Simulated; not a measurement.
## Single-point calculation of C2H4Li (charge +1)

C2H4Li, charge +1, computed with RKS PBE0-D4/def2-TZVPP.

The geometry comes from this level: PBE0-D4/def2-TZVP.

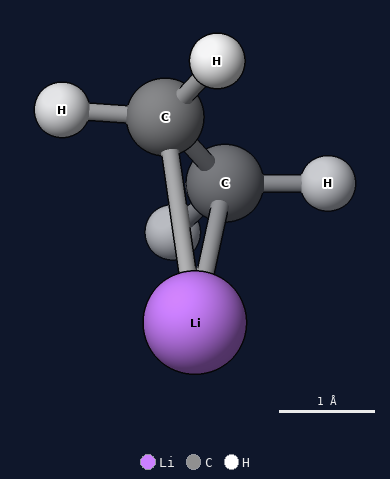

Fig. 1: The structure as given in the input (ball-and-stick view, seen at an oblique angle). Sticks mark near contacts.

The input:
```yaml
crystal:
  periodic: [false, false, false]
  atoms:
    - {symbol: Li, position_ang: [-0.573947, -1.475930, -0.464652]}
    - {symbol: C, position_ang: [-0.382744, 0.808711, 0.039243]}
    - {symbol: C, position_ang: [0.848769, 0.379547, -0.247619]}
    - {symbol: H, position_ang: [1.524690, 0.030927, 0.529694]}
    - {symbol: H, position_ang: [-1.025832, 1.241653, -0.723406]}
    - {symbol: H, position_ang: [-0.755228, 0.825496, 1.060817]}
    - {symbol: H, position_ang: [1.254089, 0.447079, -1.254486]}
basis:
  gaussian: {orbitals: def2-TZVPP}
total_charge: 1
hamiltonian: {xc: pbe0, dispersion: d4}
output: {orbitals: {seedname: orbitals}}
```

Command:
```bash
dft run in.yaml --threads 2 --pin off --events-out ev --progress --plain --max-ram 4352MiB
```

Output:
```
Functional definition: PBE0
  name "PBE0"
  cite "Adamo & Barone, J. Chem. Phys. 110, 6158 (1999) doi:10.1063/1.478522"
  cite "Perdew, Burke & Ernzerhof, Phys. Rev. Lett. 77, 3865 (1996) doi:10.1103/PhysRevLett.77.3865"
  parent pbe
  parameter a = 0.25
  parameter kappa = 0.804
  parameter beta = 0.06672455060314922
  exchange = (1 - a)*pbe_x(kappa = kappa, mu = beta*pi^2/3) + a*exact_x
  correlation = pbe_c(beta = beta)
741 factors; their error is unknown
mean field evaluation 1: about -2323.2266 eV, gradient 7.0e1 eV
mean field evaluation 2: about -2319.3669 eV, gradient 7.6e1 eV
mean field evaluation 4: about -2335.0479 eV, gradient 9.7e-1 eV
mean field evaluation 8: about -2335.0489 eV, gradient 4.0e-1 eV
mean field -2335.04910138 eV, -85.8114717225 hartree, gradient 9.1e-6 eV, S^2 0.000000; 0 other end points of the search recorded, 0 dependent functions left out
reference -2335.04912986 eV, -85.8114727693 hartree; 9, 9 occupied and 128, 128 virtual orbitals, 741 factors
Total energy: -2335.09740295 eV, -85.8132467725 hartree
```

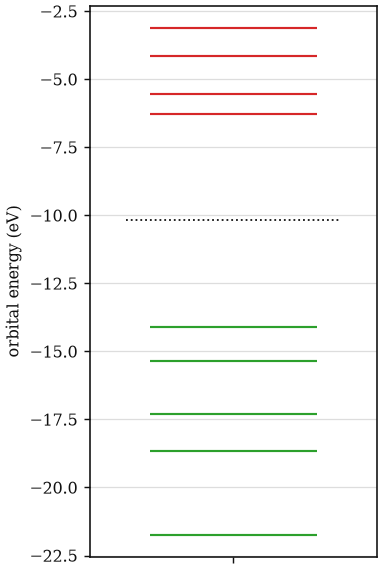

Fig. 2: Orbital energies near the frontier; the dotted line parts filled from empty levels, and levels within 0.02 eV of each other stand side by side. Highest filled −14.09 eV, lowest empty −6.27 eV, 7.82 eV apart.

Results in brief:

- outcome: converged
- total energy: −2335.0974 eV
- mean-field energy: −2335.0491 eV
- dispersion energy: −0.0483 eV
- SCF solution under orbital rotations: stable
- HOMO: −14.09 eV
- LUMO: −6.27 eV
- hardware: 2 threads of Arm Neoverse V1, 95 GiB of memory available, shared host
- wall time: 2.8 s (CPU time 2.8 s)
- peak memory: 0.18 GiB
